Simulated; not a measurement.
**HSCl (triplet): inputs that go wrong at distance Cl1–H2 along a hydrogen transfer = 1.189 Å**

2 inputs are run for HSCl (triplet) as typed; the log has to tell whether the result can be used and what must change.

Program: an electronic-structure code, Gaussian basis. Level of theory: the settings change from run to run. These are calculated values, not measurements.

5 further runs of the same task are left out: 5 that didn't finish.

**1. The system**

The geometry derives from fragments relaxed apart (PBE0/def2-TZVP) and kept rigid, so it is no stationary point. A hydrogen atom is moved between rigid fragments.

3 atoms, charge 0, spin multiplicity 3.

Atoms are counted from 1 here; the program's logs count them from 0.

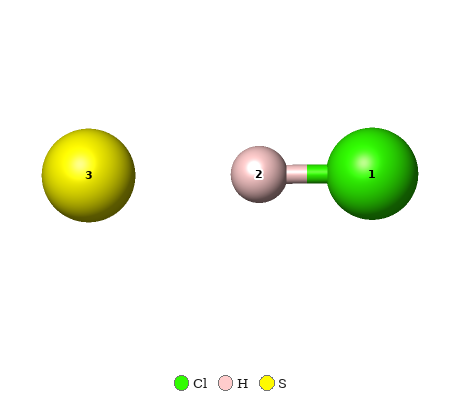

The geometry (chlorine green, hydrogen pink, sulfur yellow); atoms are numbered from 1 in the order of the file.

**2. Try 1**

in.yaml

```yaml
crystal:
  periodic: [false, false, false]
  atoms:
    - {symbol: Cl, position_ang: [0.000000, 0.000000, -1.392000]}
    - {symbol: H, position_ang: [0.000000, 0.000000, -0.203000]}
    - {symbol: S, position_ang: [0.000000, 0.000000, 1.595000]}
basis:
  gaussian: {orbitals: "6-31G*"}
correlation: {active_space: {window: {electrons: 4, orbitals: 4}}}
scf: {omitted_lower_state_checks: [cluster_reference]}
magnetization: {spin_polarized: true, initial_magnetization: 2}
```

The run is started by

```
$ dft run in.yaml --threads 1 --pin off --events-out ev --progress --plain --max-ram 2393MiB
```

The log of the run:

```text
Error: invalid value for `correlation.active_space`: it starts from restricted Hartree–Fock orbitals; set hamiltonian.xc: hf without magnetization.spin_polarized
```

Wall time 0.03 s (1 thread of Arm Neoverse V2, shared host).

What is wrong: The run was refused. An active space is asked on unrestricted orbitals. To mend it, drop spin_polarized: true.

**3. Try 2**

in.yaml

```yaml
crystal:
  periodic: [false, false, false]
  atoms:
    - {symbol: Cl, position_ang: [0.000000, 0.000000, -1.392000]}
    - {symbol: H, position_ang: [0.000000, 0.000000, -0.203000]}
    - {symbol: S, position_ang: [0.000000, 0.000000, 1.595000]}
basis:
  gaussian: {orbitals: cc-pVDZ}
magnetization: {spin_polarized: false, initial_magnetization: 2}
correlation: {method: sc_nevpt2, electrons: valence, active_space: {window: {electrons: 4, orbitals: 3}}}
output: {forces: true}
```

The command is unchanged.

The log of the run:

```text
Functional definition: HF
  name "HF"
  cite "Fock, Z. Phys. 61, 126 (1930) doi:10.1007/BF01340294"
  parent pbe
  exchange = exact_x
  correlation = 0
434 factors; integrals over basis functions are off by at most 1.8e-3 eV
mean field evaluation 1: about -23334.1764 eV, gradient 1.3e1 eV
mean field evaluation 2: about -23334.1780 eV, gradient 1.3e1 eV
mean field evaluation 4: about -23335.0009 eV, gradient 1.2e0 eV
mean field evaluation 8: about -23335.0115 eV, gradient 8.4e-4 eV
mean field evaluation 16: about -23334.9909 eV, gradient 5.7e-4 eV
mean field evaluation 32: about -23335.0068 eV, gradient 8.1e-1 eV
mean field -23335.01150473 eV, -857.5458557601 hartree, gradient 3.8e-6 eV, S^2 2.000000; 6 other end points of the search recorded, 0 dependent functions left out
reference -23335.01150473 eV, -857.5458557601 hartree; 18, 16 occupied and 23, 25 virtual orbitals, 434 factors
state -23335.01150473 eV, -857.5458557601 hartree
state -23335.01150473 eV, -857.5458557601 hartree; corrected -23341.60173944 eV, -857.7880424184 hartree
WARN: 1 active orbitals are nearly empty or full. The corrections depend on them more than the energy does, and are more stable in an active space without them
the calculation of the forces begins
Error: an active orbital is full or empty, and SC-NEVPT2 has no forces then: leave it out of the active space
```

Run time: 1.3 s. Hardware: 1 thread of Arm Neoverse V2, shared host.

**Diagnosis.** The run stopped with an error. It says: «an active orbital is full or empty, and SC-NEVPT2 has no forces then: leave it out of the active space». Cure: drop the forces, or choose an active space whose orbitals are all partly filled.

**4. Summary**

| try | level | ended | cause | time |
| --- | --- | --- | --- | --- |
| 1 | CASSCF(4,4)/6-31G* | refused | an active space is asked on unrestricted orbitals | 0.03 s |
| 2 | NEVPT2(4,3)/cc-pVDZ | stopped by an error | an active orbital is full or empty, and SC-NEVPT2 has no forces then: leave it out of the active space | 1.3 s |

1 refused, 1 stopped by an error.
